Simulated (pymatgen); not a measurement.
# X-ray and neutron powder patterns of Eu₄Bi₂O

Eu₄Bi₂O, tetragonal, space group I4/mmm (No. 139), a = 4.934 Å and c = 17.143 Å (computed by DFT). The two patterns below are simulations from the same structure, for Cu Kα₁ radiation (1.5406 Å) and neutrons of 2.41 Å (without magnetic scattering). The axis d doesn’t depend on the wavelength, so lines of the same planes stand at the same place.

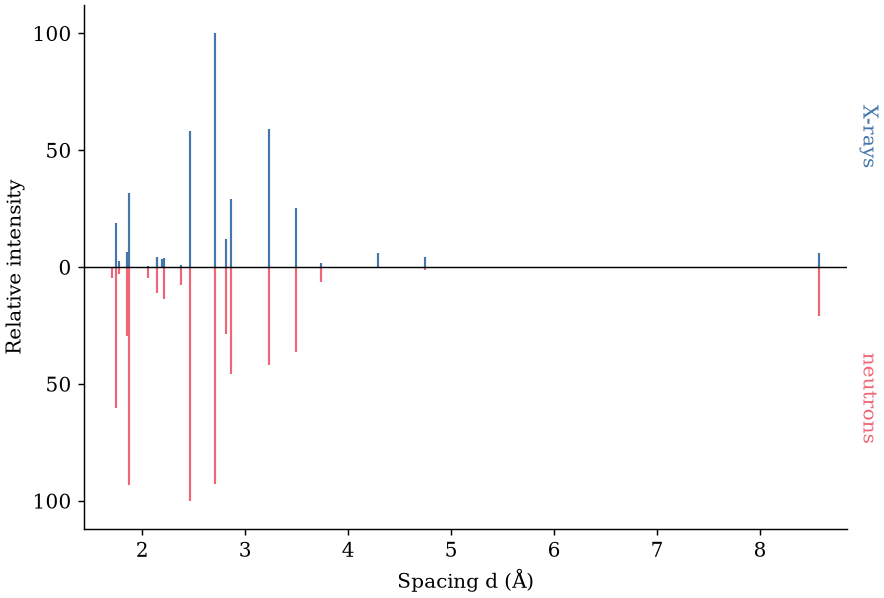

In the range that both cover, (114) (d = 2.706 Å) is the strongest line with X-rays and (200) (d = 2.467 Å) with neutrons. (206) goes from 32 % with X-rays to 93 % with neutrons. X-rays scatter from electrons, so Bi with 83 of them outweighs O with 8, and the atoms' scattering falls off towards small d. Neutrons scatter from nuclei, without such a fall-off, and with scattering lengths that have nothing to do with the number of electrons: 8.5 fm for Bi, 7.2 fm for Eu and 5.8 fm for O. The X-ray pattern was computed with B factors of 0.8 to 2.3 Å², the neutron pattern with the atoms at rest. Both patterns are scaled to their strongest line in the range shown; lines under about 1 % are missing. Whether Eu₄Bi₂O takes this structure at room conditions isn't tested here.

Run times and hardware (pymatgen, Eu4Bi2O), all on 1 thread of Arm Neoverse V1, shared host:

| run | wall time |
| --- | --- |
| X-ray powder pattern | 1.4 s |
| neutron powder pattern | 1.6 s |
